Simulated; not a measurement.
# GaN: symmetry broken, then relaxed, part 2 of 2

The task, for GaN: disturb the structure and relax it again.

DFT r2SCAN, scalar-relativistic, plane waves, PAW. Earlier steps stand in the parts before.

## 8. Relaxation of the disturbed structure

Contents of input.yaml:

```yaml
crystal:
  lattice:
    - [0.0, 2.2489367676, 2.2489367676]
    - [2.2489367676, 0.0, 2.2489367676]
    - [2.2489367676, 2.2489367676, 0.0]
  atoms:
    - { symbol: Ga, position: [0.0268490801, 0.0190809713, -0.0569422715] }
    - { symbol: "N", position: [0.7231509199, 0.7309190287, 0.8069422715] }
basis:
  ecutwfc: 500
kpoints:
  mp_grid: { grid: [8, 8, 8] }
hamiltonian:
  xc: r2scan
scf:
  occupations: { method: gaussian, width: 0.05 }
output:
  forces: true
  stress: true
  eigenvalues: true
relax:
  adjacent_minimum: "off"
  f_tol: 0.01
  max_steps: 80
  cell: { stress_tol: 0.1 }
```

Command:

```sh
dft run input.yaml --threads 1 --pin off --max-ram 2560MiB --backend cpu --events-out ev --progress --plain --runs-dir out
```

The program printed:

```text
Warning: RAYON_NUM_THREADS=1 ignored (pool sized by the plan → 1); use --threads N
Engine: dft, x86_64-unknown-linux-gnu
Pseudopotentials: kind: paw
Pseudopotential: Ga, paw, valence charge 13, recommended cutoff 500 eV (meta_gga), Ga.paw
Pseudopotential: N, paw, valence charge 5, recommended cutoff 500 eV (meta_gga), N.paw
Functional definition: r2SCAN
  parameter k0 = 0.174
  parameter k1 = 0.065
  parameter a1 = 4.9479
  exchange = r2scan_x(k0 = k0, k1 = k1, a1 = a1)
  correlation = r2scan_c
Crystal: 2 atoms, lattice volume = 22.749 Å³
Basis set: ecut = 500 eV, 561 PW (Γ), exchange–correlation on 96×96×96 points (64 copies of the dense FFT grid, shifted against one another)
Bands: 13, of which v1, the nominal top of the filled ones, is band 9 counted from 1 (8 counted from 0)
Symmetry: 1 space group operations
Space group: P1 (ITA 1), of the structure as read, at distance tolerance 2.8e-5 Å
k-points: 260 of 512 (time reversal used)
Non-local potential: Ga, projectors of the file, l = 0: 2, l = 1: 2, l = 2: 3, l = 3: 1
Non-local potential: N, projectors of the file, l = 0: 2, l = 1: 2, l = 2: 1
PAW form: soft (Blöchl's): semilocal exchange-correlation on the pseudo side does not see the compensation charge
PAW frozen core: Ga, regenerated for the run's functional (the file was generated under x = pbe(κ = 0.804, μ = 0.2195149727645171), c = pbe(β = 0.06672455060314922))
PAW frozen core: N, regenerated for the run's functional (the file was generated under x = pbe(κ = 0.804, μ = 0.2195149727645171), c = pbe(β = 0.06672455060314922))
PAW one-centre angular grid: Ga, 590 points (default); XC on 160 Gauss nodes
PAW one-centre angular grid: N, 302 points (default); XC on 160 Gauss nodes
Initial density: superposition of atomic densities (neutral atoms: chi_scale 0, normalization atom), corrected by the library's trained network
Initial wavefunctions: pseudopotential atomic-orbital guess
Functional: x = r2scan, c = r2scan; τ floored in thin density (d = 2e-4 eV/Å³)
SCF iter   1: F=—  HF=-4175.980707 eV  |F-HF|=—  |Δ(HF+E_count)|=         —  Δρ=1.26e-2  dr2=1.44e-2  dr2_τ=1.04e-1  ethr=1.77e-3  ⟨swp⟩=4.8  Hψ=17158  notcnv=0
preconditioner: auto → none  [insulator: Δε(μ)=1.818 eV  Ē_g=19.985 eV  σ=0.050 eV  W_gap=1.00  n_scr=8 (ndim 8)  ℏωp=33.0 eV  f_vac=0.000  D(μ)=0.00/eV (n_scr^D=0)  ε∞_Penn≈3.7]
SCF iter   2: F=—  HF=-4176.011556 eV  |F-HF|=—  |Δ(HF+E_count)|=   3.08e-2  Δρ=4.54e-3  dr2=2.64e-3  dr2_τ=9.41e-5  ethr=8.02e-5  ⟨swp⟩=2.0  Hψ=8841  notcnv=0
SCF iter   3: F=—  HF=-4176.011643 eV  |F-HF|=—  |Δ(HF+E_count)|=   8.75e-5  Δρ=3.09e-3  dr2=7.02e-4  dr2_τ=5.25e-5  ethr=1.46e-5  ⟨swp⟩=2.0  Hψ=6487  notcnv=0
SCF iter   4: F=—  HF=-4176.011700 eV  |F-HF|=—  |Δ(HF+E_count)|=   5.66e-5  Δρ=7.24e-4  dr2=1.01e-4  dr2_τ=3.16e-5  ethr=3.90e-6  ⟨swp⟩=3.0  Hψ=5715  notcnv=0
SCF iter   5: F=—  HF=-4176.011686 eV  |F-HF|=—  |Δ(HF+E_count)|=   1.38e-5  Δρ=1.35e-4  dr2=4.07e-6  dr2_τ=2.27e-7  ethr=5.62e-7  ⟨swp⟩=2.2  Hψ=4464  notcnv=0
SCF iter   6: F=—  HF=-4176.011686 eV  |F-HF|=—  |Δ(HF+E_count)|=   4.32e-8  Δρ=9.14e-5  dr2=1.84e-6  dr2_τ=1.03e-7  ethr=2.26e-8  ⟨swp⟩=2.0  Hψ=5090  notcnv=0
SCF iter   7: F=—  HF=-4176.011686 eV  |F-HF|=—  |Δ(HF+E_count)|=   2.37e-7  Δρ=4.57e-5  dr2=4.64e-7  dr2_τ=5.60e-9  ethr=1.02e-8  ⟨swp⟩=1.0  Hψ=3380  notcnv=0
SCF iter   8: F=-4176.011686 eV  HF=-4176.011686 eV  |F-HF|=1.62e-8  |Δ(HF+E_count)|=   8.29e-8  Δρ=1.06e-5  dr2=2.59e-8  dr2_τ=2.65e-10  ethr=5.56e-10  ⟨swp⟩=2.9  Hψ=11854  notcnv=0
SCF 1 converged in 8 iterations: F = -4176.011686 eV  dr2 = 2.59e-8
relax step   1: F+E_penalty+E_count = -4176.01168594 eV  Δ(F+E_penalty+E_count) = +0.000e0 eV  max|allowed force component| = 1.682e0 eV/Å  Δτ_max = 0.0000 Å  P = +5.718 GPa  Ω = 22.749 Å³  (8 SCF iters, dr2 threshold 1.00e-7 eV, accepted)
Crystal: 2 atoms, lattice volume = 23.140 Å³
Basis set: ecut = 500 eV, 573 PW (Γ), exchange–correlation on 96×96×96 points (64 copies of the dense FFT grid, shifted against one another)
Initial density: handed on by an earlier stage of this run
Initial wavefunctions: those handed on with the density
iter 1 solved again at ethr=1.73e-4 eV; its pass at ethr=3.10e-3 eV (dr2=3.12e-2 eV) is discarded
SCF iter   1: F=—  HF=-4176.151235 eV  |F-HF|=—  |Δ(HF+E_count)|=         —  Δρ=1.75e-2  dr2=3.12e-2  dr2_τ=1.21e-1  ethr=1.73e-4  ⟨swp⟩=1.1  Hψ=25473  notcnv=0
preconditioner: auto → none  [insulator: Δε(μ)=1.816 eV  Ē_g=19.724 eV  σ=0.050 eV  W_gap=1.00  n_scr=8 (ndim 8)  ℏωp=32.8 eV  f_vac=0.002  D(μ)=0.00/eV (n_scr^D=0)  ε∞_Penn≈3.8]
SCF iter   2: F=—  HF=-4176.188631 eV  |F-HF|=—  |Δ(HF+E_count)|=   3.74e-2  Δρ=7.20e-3  dr2=4.54e-3  dr2_τ=3.71e-4  ethr=1.73e-4  ⟨swp⟩=3.9  Hψ=7694  notcnv=0
SCF iter   3: F=—  HF=-4176.189212 eV  |F-HF|=—  |Δ(HF+E_count)|=   5.82e-4  Δρ=2.69e-3  dr2=9.06e-4  dr2_τ=1.25e-4  ethr=2.52e-5  ⟨swp⟩=3.0  Hψ=6760  notcnv=0
SCF iter   4: F=—  HF=-4176.189284 eV  |F-HF|=—  |Δ(HF+E_count)|=   7.18e-5  Δρ=7.32e-4  dr2=8.10e-5  dr2_τ=1.29e-5  ethr=5.03e-6  ⟨swp⟩=2.8  Hψ=6512  notcnv=0
SCF iter   5: F=—  HF=-4176.189294 eV  |F-HF|=—  |Δ(HF+E_count)|=   9.79e-6  Δρ=1.67e-4  dr2=3.19e-6  dr2_τ=1.56e-7  ethr=4.50e-7  ⟨swp⟩=2.9  Hψ=5697  notcnv=0
SCF iter   6: F=-4176.189298 eV  HF=-4176.189298 eV  |F-HF|=7.54e-8  |Δ(HF+E_count)|=   3.83e-6  Δρ=3.49e-5  dr2=1.40e-7  dr2_τ=6.15e-9  ethr=1.11e-9  ⟨swp⟩=3.9  Hψ=16102  notcnv=0
SCF 2 converged in 6 iterations: F = -4176.189298 eV  dr2 = 1.40e-7
relax step   2: F+E_penalty+E_count = -4176.18929758 eV  Δ(F+E_penalty+E_count) = -1.776e-1 eV  max|allowed force component| = 1.223e0 eV/Å  Δτ_max = 0.0675 Å  P = +1.270 GPa  Ω = 23.140 Å³  energy of the carried Pulay correction = -2.423e-4 eV  (6 SCF iters, dr2 threshold 2.00e-7 eV, accepted)
Crystal: 2 atoms, lattice volume = 22.436 Å³
Basis set: ecut = 500 eV, 543 PW (Γ), exchange–correlation on 96×96×96 points (64 copies of the dense FFT grid, shifted against one another)
iter 1 solved again at ethr=1.59e-3 eV; its pass at ethr=3.10e-3 eV (dr2=2.87e-1 eV) is discarded
SCF iter   1: F=—  HF=-4175.770298 eV  |F-HF|=—  |Δ(HF+E_count)|=         —  Δρ=4.74e-2  dr2=2.90e-1  dr2_τ=1.12e0  ethr=1.59e-3  ⟨swp⟩=1.0  Hψ=24162  notcnv=0
preconditioner: auto → none  [insulator: Δε(μ)=2.019 eV  Ē_g=20.077 eV  σ=0.050 eV  W_gap=1.00  n_scr=8 (ndim 8)  ℏωp=33.3 eV  f_vac=0.000  D(μ)=0.00/eV (n_scr^D=0)  ε∞_Penn≈3.7]
SCF iter   2: F=—  HF=-4175.878543 eV  |F-HF|=—  |Δ(HF+E_count)|=   1.08e-1  Δρ=1.93e-2  dr2=3.04e-2  dr2_τ=3.78e-3  ethr=1.59e-3  ⟨swp⟩=2.9  Hψ=7289  notcnv=0
SCF iter   3: F=—  HF=-4175.885079 eV  |F-HF|=—  |Δ(HF+E_count)|=   6.54e-3  Δρ=7.21e-3  dr2=6.28e-3  dr2_τ=1.25e-3  ethr=1.69e-4  ⟨swp⟩=3.3  Hψ=6867  notcnv=0
SCF iter   4: F=—  HF=-4175.886397 eV  |F-HF|=—  |Δ(HF+E_count)|=   1.32e-3  Δρ=2.42e-3  dr2=6.73e-4  dr2_τ=7.99e-5  ethr=3.49e-5  ⟨swp⟩=2.9  Hψ=6611  notcnv=0
SCF iter   5: F=—  HF=-4175.886740 eV  |F-HF|=—  |Δ(HF+E_count)|=   3.43e-4  Δρ=7.05e-4  dr2=5.23e-5  dr2_τ=1.12e-6  ethr=3.74e-6  ⟨swp⟩=2.0  Hψ=5543  notcnv=0
SCF iter   6: F=—  HF=-4175.886751 eV  |F-HF|=—  |Δ(HF+E_count)|=   1.07e-5  Δρ=1.86e-4  dr2=3.43e-6  dr2_τ=1.50e-7  ethr=2.91e-7  ⟨swp⟩=2.1  Hψ=5297  notcnv=0
SCF iter   7: F=-4175.886752 eV  HF=-4175.886752 eV  |F-HF|=5.09e-11  |Δ(HF+E_count)|=   1.29e-6  Δρ=1.94e-5  dr2=4.40e-8  dr2_τ=4.45e-9  ethr=1.11e-9  ⟨swp⟩=3.5  Hψ=16767  notcnv=0
SCF 3 converged in 7 iterations: F = -4175.886752 eV  dr2 = 4.40e-8
relax step   3: F+E_penalty+E_count = -4175.88675227 eV  Δ(F+E_penalty+E_count) = +3.025e-1 eV  max|allowed force component| = 2.972e0 eV/Å  Δτ_max = 0.1962 Å  P = +10.209 GPa  Ω = 22.436 Å³  energy of the carried Pulay correction = +1.971e-4 eV  (7 SCF iters, dr2 threshold 2.00e-7 eV, rejected (line search))
Crystal: 2 atoms, lattice volume = 22.621 Å³
iter 1 solved again at ethr=7.79e-4 eV; its pass at ethr=3.10e-3 eV (dr2=1.40e-1 eV) is discarded
SCF iter   1: F=—  HF=-4176.217652 eV  |F-HF|=—  |Δ(HF+E_count)|=         —  Δρ=3.39e-2  dr2=1.41e-1  dr2_τ=5.80e-1  ethr=7.79e-4  ⟨swp⟩=1.0  Hψ=23307  notcnv=0
preconditioner: auto → none  [insulator: Δε(μ)=1.973 eV  Ē_g=19.943 eV  σ=0.050 eV  W_gap=1.00  n_scr=8 (ndim 8)  ℏωp=33.1 eV  f_vac=0.002  D(μ)=0.00/eV (n_scr^D=0)  ε∞_Penn≈3.8]
SCF iter   2: F=—  HF=-4176.345921 eV  |F-HF|=—  |Δ(HF+E_count)|=   1.28e-1  Δρ=1.29e-2  dr2=1.36e-2  dr2_τ=8.53e-4  ethr=7.79e-4  ⟨swp⟩=3.5  Hψ=6912  notcnv=0
SCF iter   3: F=—  HF=-4176.348789 eV  |F-HF|=—  |Δ(HF+E_count)|=   2.87e-3  Δρ=3.50e-3  dr2=9.84e-4  dr2_τ=6.00e-5  ethr=7.55e-5  ⟨swp⟩=2.0  Hψ=7300  notcnv=0
SCF iter   4: F=—  HF=-4176.349494 eV  |F-HF|=—  |Δ(HF+E_count)|=   7.05e-4  Δρ=1.24e-3  dr2=2.63e-4  dr2_τ=2.75e-5  ethr=5.47e-6  ⟨swp⟩=2.0  Hψ=6723  notcnv=0
SCF iter   5: F=—  HF=-4176.349444 eV  |F-HF|=—  |Δ(HF+E_count)|=   4.95e-5  Δρ=3.23e-4  dr2=1.54e-5  dr2_τ=2.06e-6  ethr=1.46e-6  ⟨swp⟩=2.0  Hψ=5507  notcnv=0
SCF iter   6: F=—  HF=-4176.349448 eV  |F-HF|=—  |Δ(HF+E_count)|=   3.70e-6  Δρ=9.27e-5  dr2=1.03e-6  dr2_τ=1.98e-7  ethr=8.54e-8  ⟨swp⟩=2.1  Hψ=4309  notcnv=0
SCF iter   7: F=—  HF=-4176.349448 eV  |F-HF|=—  |Δ(HF+E_count)|=   5.18e-7  Δρ=2.73e-5  dr2=7.93e-8  dr2_τ=1.20e-8  ethr=5.74e-9  ⟨swp⟩=2.0  Hψ=5699  notcnv=0
SCF iter   8: F=—  HF=-4176.349448 eV  |F-HF|=—  |Δ(HF+E_count)|=   1.78e-8  Δρ=4.17e-6  dr2=1.73e-9  dr2_τ=6.28e-11  ethr=4.40e-10  ⟨swp⟩=2.8  Hψ=5885  notcnv=0
SCF iter   9: F=-4176.349448 eV  HF=-4176.349448 eV  |F-HF|=7.28e-12  |Δ(HF+E_count)|=  5.98e-10  Δρ=6.20e-7  dr2=3.80e-11  dr2_τ=1.30e-12  ethr=1.00e-12  ⟨swp⟩=2.8  Hψ=13872  notcnv=0
SCF 4 converged in 9 iterations: F = -4176.349448 eV  dr2 = 3.80e-11
relax step   4: F+E_penalty+E_count = -4176.34944825 eV  Δ(F+E_penalty+E_count) = -1.602e-1 eV  max|allowed force component| = 5.531e-1 eV/Å  Δτ_max = 0.0572 Å  P = +1.643 GPa  Ω = 22.621 Å³  energy of the carried Pulay correction = +8.021e-5 eV  (9 SCF iters, accepted)
Crystal: 2 atoms, lattice volume = 22.799 Å³
iter 1 solved again at ethr=2.74e-5 eV; its pass at ethr=3.10e-3 eV (dr2=4.93e-3 eV) is discarded
SCF iter   1: F=—  HF=-4176.367230 eV  |F-HF|=—  |Δ(HF+E_count)|=         —  Δρ=6.16e-3  dr2=4.87e-3  dr2_τ=1.98e-2  ethr=2.74e-5  ⟨swp⟩=1.0  Hψ=22565  notcnv=0
preconditioner: auto → none  [insulator: Δε(μ)=2.136 eV  Ē_g=19.784 eV  σ=0.050 eV  W_gap=1.00  n_scr=8 (ndim 8)  ℏωp=33.0 eV  f_vac=0.002  D(μ)=0.00/eV (n_scr^D=0)  ε∞_Penn≈3.8]
SCF iter   2: F=—  HF=-4176.372494 eV  |F-HF|=—  |Δ(HF+E_count)|=   5.26e-3  Δρ=2.44e-3  dr2=5.06e-4  dr2_τ=4.60e-5  ethr=2.70e-5  ⟨swp⟩=2.1  Hψ=6718  notcnv=0
SCF iter   3: F=—  HF=-4176.372605 eV  |F-HF|=—  |Δ(HF+E_count)|=   1.11e-4  Δρ=7.34e-4  dr2=5.25e-5  dr2_τ=7.22e-6  ethr=2.81e-6  ⟨swp⟩=3.0  Hψ=5847  notcnv=0
SCF iter   4: F=—  HF=-4176.372639 eV  |F-HF|=—  |Δ(HF+E_count)|=   3.45e-5  Δρ=3.08e-4  dr2=1.81e-5  dr2_τ=2.74e-6  ethr=2.92e-7  ⟨swp⟩=2.2  Hψ=5609  notcnv=0
SCF iter   5: F=—  HF=-4176.372636 eV  |F-HF|=—  |Δ(HF+E_count)|=   2.86e-6  Δρ=5.93e-5  dr2=4.72e-7  dr2_τ=3.69e-8  ethr=1.01e-7  ⟨swp⟩=3.0  Hψ=5708  notcnv=0
SCF iter   6: F=-4176.372637 eV  HF=-4176.372637 eV  |F-HF|=3.46e-9  |Δ(HF+E_count)|=   2.10e-7  Δρ=1.70e-5  dr2=2.57e-8  dr2_τ=8.30e-10  ethr=1.11e-9  ⟨swp⟩=5.1  Hψ=15629  notcnv=0
SCF 5 converged in 6 iterations: F = -4176.372637 eV  dr2 = 2.57e-8
relax step   5: F+E_penalty+E_count = -4176.37263650 eV  Δ(F+E_penalty+E_count) = -2.319e-2 eV  max|allowed force component| = 1.293e-2 eV/Å  Δτ_max = 0.0246 Å  P = -0.433 GPa  Ω = 22.799 Å³  energy of the carried Pulay correction = -3.114e-5 eV  (6 SCF iters, dr2 threshold 2.00e-7 eV, accepted)
Crystal: 2 atoms, lattice volume = 22.750 Å³
iter 1 solved again at ethr=1.97e-7 eV; its pass at ethr=3.10e-3 eV (dr2=3.55e-5 eV) is discarded
SCF iter   1: F=—  HF=-4176.372732 eV  |F-HF|=—  |Δ(HF+E_count)|=         —  Δρ=4.72e-4  dr2=3.59e-5  dr2_τ=6.67e-5  ethr=1.97e-7  ⟨swp⟩=2.0  Hψ=20655  notcnv=0
preconditioner: auto → none  [insulator: Δε(μ)=2.169 eV  Ē_g=19.805 eV  σ=0.050 eV  W_gap=1.00  n_scr=8 (ndim 8)  ℏωp=33.0 eV  f_vac=0.001  D(μ)=0.00/eV (n_scr^D=0)  ε∞_Penn≈3.8]
SCF iter   2: F=—  HF=-4176.372782 eV  |F-HF|=—  |Δ(HF+E_count)|=   5.01e-5  Δρ=1.75e-4  dr2=2.76e-6  dr2_τ=7.45e-7  ethr=1.97e-7  ⟨swp⟩=2.0  Hψ=5720  notcnv=0
SCF iter   3: F=—  HF=-4176.372783 eV  |F-HF|=—  |Δ(HF+E_count)|=   5.68e-7  Δρ=6.94e-5  dr2=5.02e-7  dr2_τ=3.48e-8  ethr=1.53e-8  ⟨swp⟩=2.0  Hψ=5686  notcnv=0
SCF iter   4: F=-4176.372783 eV  HF=-4176.372783 eV  |F-HF|=8.50e-8  |Δ(HF+E_count)|=   2.11e-7  Δρ=2.00e-5  dr2=8.17e-8  dr2_τ=7.45e-9  ethr=1.11e-9  ⟨swp⟩=5.1  Hψ=15694  notcnv=0
SCF 6 converged in 4 iterations: F = -4176.372783 eV  dr2 = 8.17e-8
relax step   6: F+E_penalty+E_count = -4176.37278296 eV  Δ(F+E_penalty+E_count) = -1.465e-4 eV  max|allowed force component| = 2.624e-4 eV/Å  Δτ_max = 0.0012 Å  P = -0.008 GPa  Ω = 22.750 Å³  energy of the carried Pulay correction = -4.080e-7 eV  (4 SCF iters, dr2 threshold 2.00e-7 eV, accepted)
Initial wavefunctions: pseudopotential atomic-orbital guess (no wavefunctions were taken with the density)
iter 1 solved again at ethr=1.33e-8 eV; its pass at ethr=3.10e-3 eV (dr2=2.39e-6 eV) is discarded
SCF iter   1: F=—  HF=-4176.372781 eV  |F-HF|=—  |Δ(HF+E_count)|=         —  Δρ=1.99e-5  dr2=8.08e-8  dr2_τ=7.41e-9  ethr=1.33e-8  ⟨swp⟩=3.0  Hψ=27517  notcnv=0
preconditioner: auto → none  [insulator: Δε(μ)=2.168 eV  Ē_g=19.804 eV  σ=0.050 eV  W_gap=1.00  n_scr=8 (ndim 8)  ℏωp=33.0 eV  f_vac=0.001  D(μ)=0.00/eV (n_scr^D=0)  ε∞_Penn≈3.8]
SCF iter   2: F=—  HF=-4176.372781 eV  |F-HF|=—  |Δ(HF+E_count)|=   1.27e-7  Δρ=8.32e-6  dr2=1.43e-8  dr2_τ=4.51e-9  ethr=4.49e-10  ⟨swp⟩=2.0  Hψ=5590  notcnv=0
SCF iter   3: F=—  HF=-4176.372781 eV  |F-HF|=—  |Δ(HF+E_count)|=   4.30e-9  Δρ=2.53e-6  dr2=4.87e-10  dr2_τ=3.68e-11  ethr=7.95e-11  ⟨swp⟩=2.4  Hψ=5243  notcnv=0
SCF iter   4: F=-4176.372781 eV  HF=-4176.372781 eV  |F-HF|=5.91e-11  |Δ(HF+E_count)|=  9.09e-10  Δρ=5.38e-7  dr2=4.95e-11  dr2_τ=5.78e-12  ethr=1.00e-12  ⟨swp⟩=4.0  Hψ=11499  notcnv=0
SCF 7 converged in 4 iterations: F = -4176.372781 eV  dr2 = 4.95e-11
relax step   7: F+E_penalty+E_count = -4176.37278127 eV  Δ(F+E_penalty+E_count) = +1.691e-6 eV  max|allowed force component| = 3.280e-4 eV/Å  Δτ_max = 0.0000 Å  P = -0.011 GPa  Ω = 22.750 Å³  stress off target by 1.90e-2 GPa  SCF on the basis re-selected at this cell (its energy is not comparable with the rows above)  (4 SCF iters)
basis re-selected at this cell: Δ(F+E_penalty+E_count) = +1.691e-6 eV, ΔP = -0.003 GPa vs the last step (what re-selecting the basis moved, of the pressure what is left beyond the Pulay correction that the steps carried, after the strain that the cell walked since its last selection, with what the two solves' SCF thresholds leave and, on support functions, any second-order correction that the steps lacked; it is no measure of the basis error at this ecutwfc). This SCF's stress stands 1.90e-2 GPa from its target on what of the cell is left free (relax.cell.stress_tol is 1.00e-1 GPa) and its largest allowed force component is 3.28e-4 eV/Å (relax.f_tol is 1.00e-2 eV/Å): within both
SCF converged after 4 iterations
Free energy (F): -4176.372781 eV
Harris-Foulkes:  -4176.372781 eV  (|F-HF|=5.91e-11)
Internal energy: -4176.372781 eV  (E = F + TS)
E sigma→0 (E₀):  -4176.372781 eV
Fermi energy:    10.551326 eV
--- Per-component energies (eV) ---
  E_band       = -15.032096
  E_kinetic    = 247.082983
  E_local      = -1948.500576  (includes V_loc(G=0)·N_el)
  E_nonlocal   = 476.373891
  E_hartree    = 898.985640
  E_xc         = -121.773572
  E_vxc        = -143.642175  (∫ρ·V_xc dr)
  E_paw        = -2137.217301  (= ΣΔE_a)
  E_vpaw       = -452.168732  (= ΣTr[D̂ρ^β])
  E_aug_tail   = -0.000022  (compensation charges beyond the density's cutoff)
  E_vtau       = 7.851479  (kinetic-family band-sum trace: ∫τ·v_τ [+ j·A + Jᵃ·Aᵃ] dr)
  E_ewald      = -1590.641189
  E_core_change = -0.682634  (= ΣΔE_core)
  E_smearing   = -0.000000  (= −TS)
  E_closure    = 0.000000  (closes the sum)
  Σ components = -4176.372781   (vs F -4176.372781, Δ=0.00e0)
--- Forces (eV/Å), atoms counted from 1 ---
  atom   1  Ga     0.00012109    -0.00016582    -0.00032727
  atom   2  N     -0.00012220     0.00016538     0.00032872
  max |Σ_I F_I| component: 1.45e-6 eV/Å
--- Stress (GPa, compression-positive) ---
       -0.011101      -0.008642      -0.004129
       -0.008642      -0.008956       0.003146
       -0.004129       0.003146      -0.012850
  P = ⅓ Tr σ = -0.0110 GPa (-0.110 kbar)
--- Band table (eV; the first three rows and the last of 260) ---
  k-point 0: bands = ["-7.3143", "-4.4301", "-4.4301", "-4.4300", "-4.0816", "-4.0816", "9.4666", "9.4666", "9.4668", "11.6347", "20.5285", "20.5290", "20.5298"]
  k-point 1: bands = ["-7.1455", "-4.4084", "-4.4084", "-4.3628", "-4.0831", "-4.0831", "7.9336", "9.2993", "9.2995", "12.7894", "19.8191", "20.7762", "20.7771"]
  k-point 2: bands = ["-6.7592", "-4.3652", "-4.3651", "-4.0766", "-4.0766", "-4.0656", "5.5208", "8.9279", "8.9282", "14.0590", "18.9947", "20.9799", "20.9807"]
  k-point 259: bands = ["-6.3421", "-4.3336", "-4.3336", "-4.0350", "-4.0350", "-2.9328", "2.2762", "8.4624", "8.4626", "14.6913", "18.9487", "20.5024", "20.5031"]
--- Relaxed structure (6 steps of the walk, 5 accepted, 1 SCFs on fresh bases) ---
  F+E_penalty+E_count = -4176.37278127 eV   max|allowed force component| = 3.280e-4 eV/Å   (the final SCF, on the basis selected at the relaxed cell)
  cell:  # Å, volume = 22.7496 Å³
    - [7.274001591152238e-5, 2.24890627768307, 2.2489721636060374]
    - [2.2489839801949247, 3.145838539578757e-5, 2.249013445236553]
    - [2.249009906373896, 2.248973485492557, 5.532206424402742e-6]
  atoms:
    - { symbol: Ga, position: [-5.315178429822795e-7, -1.7058758112912033e-7, 3.6507364092066075e-7] }
    - { symbol: N, position: [0.750000531517843, 0.7500001705875812, 0.7499996349263592] }
```

It took 1.7 min on 1 thread of Intel Xeon Platinum 8488C (Sapphire Rapids), shared host; peak memory 0.52 GiB.

The steps of the relaxation:

```
step  energy from step 1 (eV/cell)  largest force component (eV/Å)  pressure (GPa)  volume (Å³)
   1                        0.0000                          1.6818            5.72        22.75
   2                       -0.1776                          1.2226            1.27        23.14
   3                        0.1249                          2.9719           10.21        22.44
   4                       -0.3378                          0.5531            1.64        22.62
   5                       -0.3610                          0.0129           -0.43        22.80
   6                       -0.3611                          0.0003           -0.01        22.75
   7                       -0.3611                          0.0003           -0.01        22.75
```

Step 1 is the start. Step 7 repeats the geometry before it on a plane-wave basis chosen anew for that cell, so its energy need not be comparable with the rows above. Step 3 was tried and not accepted.

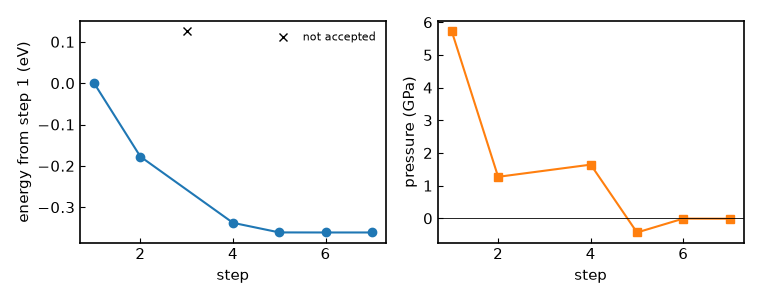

Energy and pressure along the relaxation.

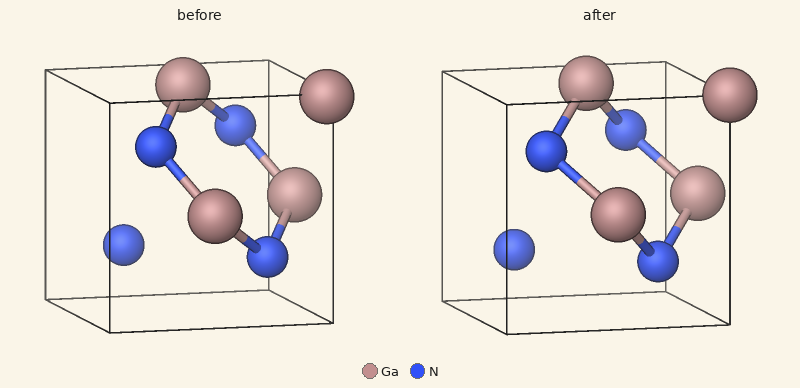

The structure before (left) and after (right) the relaxation, drawn at the same scale.

|  | before | after | change |
| --- | --- | --- | --- |
| a (Å) | 3.180 | 3.180 | 0.0 % |
| b (Å) | 3.180 | 3.181 | 0.0 % |
| c (Å) | 3.180 | 3.181 | 0.0 % |
| volume (Å³/atom) | 11.37 | 11.37 | 0.0 % |
| shortest distance (Å) | 1.828 | 1.948 | +6.6 % |
| space group (0.01 Å) | P1 | F-43m | changed |

## 9. Outcome

The summary covers parts 1 to 2. Changes of volume or cell count from the first structure of part 1.

| quantity | value |
| --- | --- |
| cost of the disturbance (symmetry broken, then relaxed, step 6) | 180.5 meV/atom |
| end of the relaxation, from the reference (symmetry broken, then relaxed, step 6) | +0.0 meV/atom |
| final space group (symmetry broken, then relaxed, step 6) | F-43m (tolerance 0.05 Å; reference F-43m) |
| volume change (symmetry broken, then relaxed, step 6) | +0.00 % |

Symmetry broken, then relaxed, step 6: it comes back to the reference (within 1.5 meV/atom), so the structure resists this disturbance.
